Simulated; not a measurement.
# BN+ (quartet): inputs that go wrong

3 inputs are run for BN+ (quartet) as typed; the log has to tell whether the result can be used and what must change.

Computed with an electronic-structure code, Gaussian basis. Level: the settings change from run to run.

15 further runs of the same task are left out: 5 that didn't finish, 10 set aside as unsound or not needed. Runs told in other sessions of the task aren't counted.

## (1) The geometry

The geometry is a PBE0/def2-TZVP stationary point (not a proven minimum) of the parent state, kept for this charge and spin.

2 atoms, charge 1, spin multiplicity 4.

Atoms are counted from 1 here; the program's logs count them from 0.

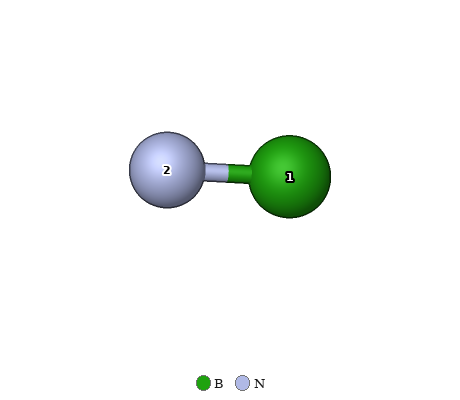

The geometry (boron green, nitrogen light blue); atoms are numbered from 1 in the order of the file.

Geometry (Å):

```
B     0.0000    0.0000    0.0000
N     0.0000    0.0000    1.3155
```

## (2) Try 1

Input file in.yaml:

```yaml
crystal:
  periodic: [false, false, false]
  atoms:
    - {symbol: B, position_ang: [0.000000, 0.000000, 0.000000]}
    - {symbol: N, position_ang: [0.000000, 0.000000, 1.315453]}
basis:
  gaussian: {orbitals: STO-3G}
total_charge: 1
magnetization: {spin_polarized: false, initial_magnetization: 3}
correlation: {method: fic_mrcisd_q, electrons: outside_noble_gas, active_space: {window: {electrons: 5, orbitals: 5}, places: [1, 2]}}
accuracy: high
```

Launch:

```sh
> dft run in.yaml --threads 1 --pin off --events-out ev --progress --plain --max-ram 2393MiB
```

What it wrote:

```text
Error: invalid value for `correlation.active_space`: name one of window, places and ras
```

Run time: 0.03 s. Hardware: 1 thread of AMD EPYC 7B13, shared host.

Diagnosis: The run was refused. The active space is defined twice. Fix: keep one definition.

## (3) Try 2

Input file in.yaml:

```yaml
crystal:
  periodic: [false, false, false]
  atoms:
    - {symbol: B, position_ang: [0.000000, 0.000000, 0.000000]}
    - {symbol: N, position_ang: [0.000000, 0.000000, 1.315453]}
basis:
  gaussian: {orbitals: STO-3G}
total_charge: 1
magnetization: {spin_polarized: true, initial_magnetization: 4}
correlation: {method: ccsdt_q, electrons: all}
scf: {lower_state_search: off}
output: {forces: true}
```

The command is unchanged.

What it wrote:

```text
Error: a molecule whose nuclei and cores have a total charge of 12 cannot have a net charge of 1 together with 4 unpaired electrons
```

Wall time 0.03 s (1 thread of AMD EPYC 7B13, shared host).

Diagnosis: The run was refused. The number of unpaired electrons doesn't fit the electron count. Cure: make charge and initial_magnetization agree.

## (4) Try 3

Input file in.yaml:

```yaml
crystal:
  periodic: [false, false, false]
  atoms:
    - {symbol: B, position_ang: [0.000000, 0.050000, 1.365453]}
    - {symbol: N, position_ang: [0.000000, 0.000000, 1.315453]}
basis:
  gaussian: {orbitals: "6-31++G**"}
total_charge: 1
magnetization: {spin_polarized: false, initial_magnetization: 3}
hamiltonian: {xc: {name: PBE}}
correlation: {method: ccsd, electrons: outside_noble_gas}
```

Same command.

What it wrote, cut to the lines that bear on the results:

```text
Functional definition: PBE
  name "PBE"
  cite "Perdew, Burke & Ernzerhof, Phys. Rev. Lett. 77, 3865 (1996) doi:10.1103/PhysRevLett.77.3865"
  parent pbe
[...]
337 factors; integrals over basis functions are off by at most 1.7e-5 eV
[...]
a density is far from that of the atoms, so the factors are made again for it
395 factors; integrals over basis functions are off by at most 4.5e-6 eV
[...]
mean field 2823.59846282 eV, 103.7653296048 hartree, gradient 1.3e-6 eV, S^2 3.750000; 10 other end points of the search recorded, 0 dependent functions left out
[...]
2 core orbitals not correlated: weight in the atoms' cores, before any rotation towards them, 0.772 or more for the frozen orbitals, at most 0.046 for the correlated occupied ones
reference 2834.96761546 eV, 104.1831382582 hartree; 5, 2 occupied and 31, 34 virtual orbitals, 395 factors
second order -1.01743429 eV of doubles, -0.20400165 eV of singles
cycle   1  -1.32973239 eV  change   -1.1e-1 eV  update   1.4e-2
[...]
cycle   7  -1.35421728 eV  change    1.1e-6 eV  update   3.7e-6
Total energy: 2833.61339818 eV, 104.1333716911 hartree
```

It took 15 s on 1 thread of AMD EPYC 7B13, shared host.

**Diagnosis.** The run converged, which proves nothing about the input. One atom lies on top of another. The shortest distance is 0.07 Å, against 1.32 Å in the geometry of step 1. Its energy belongs to another geometry. To mend it, restore its position.

## (5) Summary

```tsv
try	level	ended	cause	time
1	MRCISD+Q(5,5)/STO-3G	refused	the active space is defined twice	0.03 s
2	CCSDT(Q) on UHF/STO-3G	refused	the number of unpaired electrons doesn't fit the electron count	0.03 s
3	CCSD/6-31++G**	converged	one atom lies on top of another	15 s
```

2 refused, 1 converged. The input that converges on a wrong geometry or spin is the dangerous one: no error points at it, so geometry and ⟨S²⟩ have to be checked.
